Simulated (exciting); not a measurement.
# The Mg K edge of MgF₂ from the Bethe–Salpeter equation

MgF₂, orthorhombic, space group Pnnm (No. 58); a = 4.644 Å, b = 4.735 Å and c = 3.092 Å. The absorbing Mg atom has six F at 2.02 Å as nearest neighbours. The Mg K edge comes from the Bethe–Salpeter equation on LDA bands in exciting, an all-electron program, with 25 empty bands on 3 × 3 × 5 k-points and a Lorentzian half width of 0.45 eV. One curve leaves out the interaction between the excited electron and the core hole.

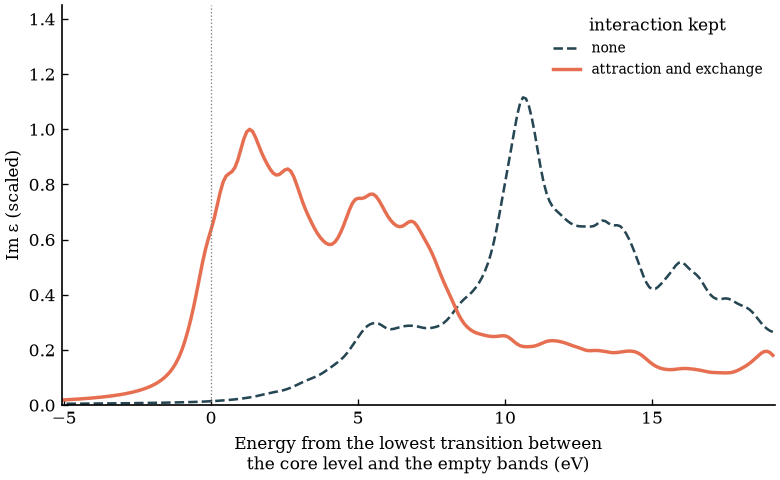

In the range drawn the curve without any interaction is highest at 10.6 eV, the one with the full interaction at 1.3 eV. Of the absorption drawn, the part below 3 eV rises from 2 to 37 %: the attraction between the electron and the hole moves weight down. The first bright line lies 0.7 eV below the plot's zero: there the electron is bound to the core hole, though the broadening merges the line with its neighbours. On 45 k-points such energies aren't converged. Fine structure above the first lines is partly a ripple of the mesh. Absolute edge energies aren't given, since Kohn–Sham levels miss them by far. This is not the usual form of MgF₂, which has the space group P4₂/mnm.

Unless a measurement is named, the values are calculated.

Measured cost of this study's runs, whether or not they are used above (exciting, LDA, LAPW, MgF2, 6 atoms), on shared hosts:

| run | k-mesh | empty bands | hardware | runs | wall time |
| --- | --- | --- | --- | --- | --- |
| SCF | 4×3×5 | – | 2 MPI ranks of Arm Neoverse V1 | 2 | 1.8 to 2.1 min each |
| core-level BSE | 3×3×5 | 25 | 2 MPI ranks of Arm Neoverse V1 | 1 | 22 min |
| independent-particle core spectrum, from stored matrix elements | 3×3×5 | 25 | 2 threads of Arm Neoverse V1 | 1 | 1.5 s |

Each time is that of one step. Some steps read the files of earlier runs, which need not all be listed here.
